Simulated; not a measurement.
# SiC: a line through a two-coordinate scan, part 2 of 2

One line of a two-coordinate grid on SiC (F-43m, No. 216; 4 atoms in the cell): amplitude of mode 4 (365 cm⁻¹) is varied, at amplitude of mode 12 (830 cm⁻¹) = −0.040 Å.

DFT LDA, scalar-relativistic, plane waves, PAW. The steps go on from the part before.

### Step 6. Point (−0.024 Å, −0.040 Å)

The COD entry's cell or inner coordinates are ideal or old and differ from later refinements, so a difference from it is no clean test against experiment.

Contents of input.yaml:

```yaml
crystal:
  lattice:
    - [0.0, -2.1644105396, -2.1644105396]
    - [0.0, 2.1644105396, -2.1644105396]
    - [4.3288210792, 0.0, 0.0]
  atoms:
    - { symbol: Si, position: [0.5055442347, 0.5055442347, 0.5] }
    - { symbol: Si, position: [-0.0055442347, -0.0055442347, 0.0] }
    - { symbol: C, position: [0.0037533981, 0.4962466019, 0.2408520128] }
    - { symbol: C, position: [0.4962466019, 0.0037533981, 0.7591479872] }
basis:
  ecutwfc: 520.0
kpoints:
  mp_grid: { grid: [10, 10, 6] }
hamiltonian:
  xc: lda
  pseudopotentials: { kind: paw, paw: { folder: soft_1 } }
scf:
  occupations: { method: gaussian, width: 0.05 }
output:
  forces: true
  stress: true
  eigenvalues: true
  write_density: true
  write_potential: true
  elf: true
  volumetric_format: npy
```

Launch:

```console
$ dft run input.yaml --threads 1 --pin off --max-ram 2048MiB --backend cpu --events-out ev --progress --plain --runs-dir out
```

Output (excerpt; [...] marks lines left out):

```text
[...]
SCF converged after 7 iterations
Free energy (F): -1704.358425 eV
[...]
E sigma→0 (E₀):  -1704.358425 eV
Fermi energy:    10.154059 eV
[...]
--- Forces (eV/Å), atoms counted from 1 ---
  atom   1  Si     0.00000000     0.00000000     0.32512796
  atom   2  Si     0.00000000     0.00000000    -0.33378727
  atom   3  C      1.20255752     0.09409175     0.00433032
  atom   4  C     -1.20255752    -0.09409175     0.00433032
[...]
--- Stress (GPa, compression-positive) ---
       -0.040659      -0.149379       0.000000
       -0.149379       0.515385       0.000000
        0.000000       0.000000       0.485589
  P = ⅓ Tr σ = 0.3201 GPa (3.201 kbar)
--- Band table (eV; the first three rows and the last of 172) ---
  k-point 0: bands = ["-5.9848", "-0.7788", "1.6179", "6.2541", "6.2563", "9.4445", "9.5093", "9.5144", "10.8592", "13.7649", "15.9599", "16.8265"]
[...]
```

Wall time 4.9 s (1 thread of AMD EPYC 9R45 (Zen 5), shared host); peak memory 0.45 GiB.

Axes a, b and c in the maps are those of this run's conventional cell (a, b, c = 4.329, 4.329, 4.329 Å).

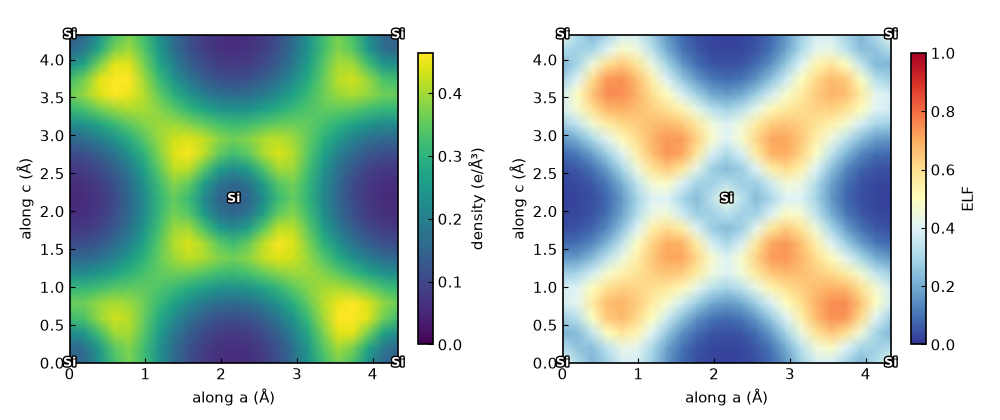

Density (left) and ELF (right) in a lattice plane of the grid's cell (edges 4.33 and 4.33 Å, at 0.006 of the third edge), which holds Si. Only atoms in the plane are labelled. Both are smooth fields of the valence electrons: close to the nuclei they are not physical.

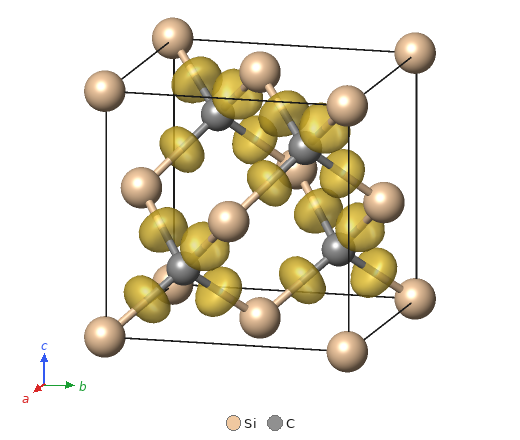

Surface of ELF = 0.85, drawn in one cell.

The highest ELF values outside the cores: 0.93 on the C–Si line, 0.8 Å from C.

Energy on the map's scale: 57 meV.

### Step 7. Point (−0.012 Å, −0.040 Å)

Contents of input.yaml:

```yaml
crystal:
  lattice:
    - [0.0, -2.1644105396, -2.1644105396]
    - [0.0, 2.1644105396, -2.1644105396]
    - [4.3288210792, 0.0, 0.0]
  atoms:
    - { symbol: Si, position: [0.5027721173, 0.5027721173, 0.5] }
    - { symbol: Si, position: [-0.0027721173, -0.0027721173, 0.0] }
    - { symbol: C, position: [0.0018766991, 0.4981233009, 0.2408520128] }
    - { symbol: C, position: [0.4981233009, 0.0018766991, 0.7591479872] }
basis:
  ecutwfc: 520.0
kpoints:
  mp_grid: { grid: [10, 10, 6] }
hamiltonian:
  xc: lda
  pseudopotentials: { kind: paw, paw: { folder: soft_1 } }
scf:
  occupations: { method: gaussian, width: 0.05 }
output:
  forces: true
  stress: true
  eigenvalues: true
```

Launch:

```console
$ dft run input.yaml --threads 1 --pin off --max-ram 2048MiB --backend cpu --events-out ev --progress --plain --runs-dir out
```

Output (excerpt; [...] marks lines left out):

```text
Warning: <dir> the record states the generating functional pbe (its physics header spells it `PBE`), which answers neither for hamiltonian.xc's functional nor for the lda family's — results may be inconsistent (PPs are generated against a specific XC)
[...]
Warning: RAYON_NUM_THREADS=1 ignored (pool sized by the plan → 1); use --threads N
[...]
[... 4 set-up lines as earlier in the session ...]
[...]
Crystal: 4 atoms, lattice volume = 40.558 Å³
Basis set: ecut = 520 eV, 1061 PW (Γ)
Bands: 12, of which v1, the nominal top of the filled ones, is band 8 counted from 1 (7 counted from 0)
[... 2 set-up lines as earlier in the session ...]
k-points: 172 of 600 (time reversal used)
[...]
SCF iter   1: F=—  HF=-1707.568611 eV  |F-HF|=—  |Δ(HF+E_count)|=         —  Δρ=1.42e-1  dr2=9.85e0  ethr=3.10e-3  ⟨swp⟩=6.0  Hψ=14758  notcnv=0
[...]
SCF iter   7: F=-1704.365502 eV  HF=-1704.365502 eV  |F-HF|=5.44e-9  |Δ(HF+E_count)|=   1.33e-6  Δρ=1.40e-5  dr2=2.97e-8  ethr=6.25e-10  ⟨swp⟩=5.6  Hψ=14114  notcnv=0
[...]
SCF converged after 7 iterations
Free energy (F): -1704.365502 eV
[...]
E sigma→0 (E₀):  -1704.365502 eV
Fermi energy:    10.153661 eV
[...]
--- Forces (eV/Å), atoms counted from 1 ---
  atom   1  Si     0.00000000     0.00000000     0.16262582
  atom   2  Si     0.00000000     0.00000000    -0.16696119
  atom   3  C      1.20333300     0.04704783     0.00216815
  atom   4  C     -1.20333300    -0.04704783     0.00216815
[...]
--- Stress (GPa, compression-positive) ---
       -0.059313      -0.074769       0.000000
       -0.074768       0.534125       0.000000
        0.000000       0.000000       0.526682
  P = ⅓ Tr σ = 0.3338 GPa (3.338 kbar)
--- Band table (eV; the first three rows and the last of 172) ---
  k-point 0: bands = ["-5.9848", "-0.7786", "1.6172", "6.2531", "6.2537", "9.4480", "9.5093", "9.5106", "10.8592", "13.7649", "15.9688", "16.8239"]
[...]
```

It took 3.9 s on 1 thread of AMD EPYC 9R45 (Zen 5), shared host; peak memory 0.46 GiB.

That is 50 meV from the zero.

### Step 8. Point (0.000 Å, −0.040 Å)

Contents of input.yaml:

```yaml
crystal:
  lattice:
    - [0.0, -2.1644105396, -2.1644105396]
    - [0.0, 2.1644105396, -2.1644105396]
    - [4.3288210792, 0.0, 0.0]
  atoms:
    - { symbol: Si, position: [0.5, 0.5, 0.5] }
    - { symbol: Si, position: [0.0, 0.0, 0.0] }
    - { symbol: C, position: [0.0, 0.5, 0.2408520128] }
    - { symbol: C, position: [0.5, 0.0, 0.7591479872] }
basis:
  ecutwfc: 520.0
kpoints:
  mp_grid: { grid: [10, 10, 6] }
hamiltonian:
  xc: lda
  pseudopotentials: { kind: paw, paw: { folder: soft_1 } }
scf:
  occupations: { method: gaussian, width: 0.05 }
output:
  forces: true
  stress: true
  eigenvalues: true
```

Launch:

```console
$ dft run input.yaml --threads 1 --pin off --max-ram 2048MiB --backend cpu --events-out ev --progress --plain --runs-dir out
```

Output (excerpt; [...] marks lines left out):

```text
[...]
SCF converged after 7 iterations
Free energy (F): -1704.367861 eV
[...]
E sigma→0 (E₀):  -1704.367861 eV
Fermi energy:    10.153657 eV
[...]
--- Forces (eV/Å), atoms counted from 1 ---
  atom   1  Si     0.00000000    -0.00000000    -0.00000000
  atom   2  Si     0.00000000     0.00000000    -0.00000000
  atom   3  C      1.20358919     0.00000000     0.00000000
  atom   4  C     -1.20358919    -0.00000000     0.00000000
[...]
--- Stress (GPa, compression-positive) ---
       -0.065531       0.000000      -0.000000
        0.000000       0.540373       0.000000
        0.000000       0.000000       0.540373
  P = ⅓ Tr σ = 0.3384 GPa (3.384 kbar)
--- Band table (eV; the first three rows and the last of 84) ---
  k-point 0: bands = ["-5.9848", "-0.7786", "1.6170", "6.2528", "6.2528", "9.4492", "9.5092", "9.5092", "10.8592", "13.7649", "15.9718", "16.8230"]
[...]
```

Wall time 1.9 s (1 thread of AMD EPYC 9R45 (Zen 5), shared host); peak memory 0.4 GiB.

Energy on the map's scale: 48 meV.

### Step 9. Results

This closing draws on all 2 parts.

```
amplitude of mode 4 (365 cm⁻¹), largest displacement (Å)  step  energy (meV)  slope (meV per Å)  pressure (GPa)  band gap on the k-mesh (eV)  largest force on an atom (eV/Å)
                                                  −0.060     3           107              −1961           0.224                        1.242                            1.220
                                                  −0.048     4            85              −1571           0.265                        1.258                            1.214
                                                  −0.036     5            69              −1179           0.297                        1.271                            1.210
                                                  −0.024     6            57               −786           0.320                        1.280                            1.206
                                                  −0.012     7            50               −393           0.334                        1.287                            1.204
                                                   0.000     8            48                  0           0.338                        1.289                            1.204
                                                   0.012     –            50                393           0.334                        1.287                            1.204
                                                   0.024     –            57                786           0.320                        1.280                            1.206
                                                   0.036     –            69               1179           0.297                        1.271                            1.210
                                                   0.048     –            85               1571           0.265                        1.258                            1.214
                                                   0.060     –           107               1961           0.224                        1.242                            1.220
```

Energies count from the relaxed high-symmetry cell. Rows without a step come from runs not printed here or follow by symmetry. Slopes come from the forces (and the stress, where the cell changes), not from differences of energies.

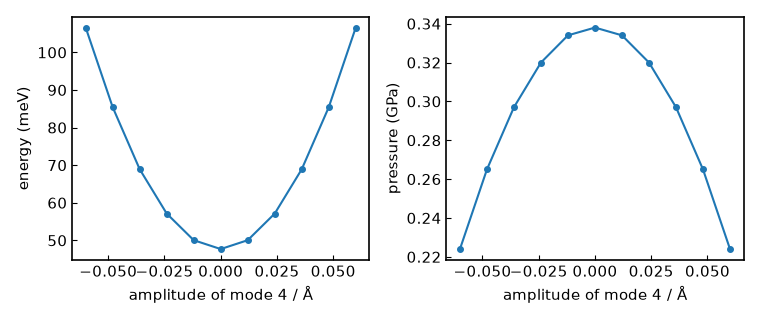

Energy and pressure along the line.

The lowest point of the line is at 0.000 Å, 48 meV from the zero. A fit to energies and slopes at the lowest point and its two neighbours puts the minimum at 0.0000 Å, with a curvature of about 33000 meV per Å². The highest point computed, at −0.060 Å, lies 59 meV above the lowest. This is one cut through a surface in two coordinates; the map's lowest point lies off it.

These are semilocal Kohn-Sham gaps, which aren't the measured quantity. Such gaps usually fall short of the measured ones.
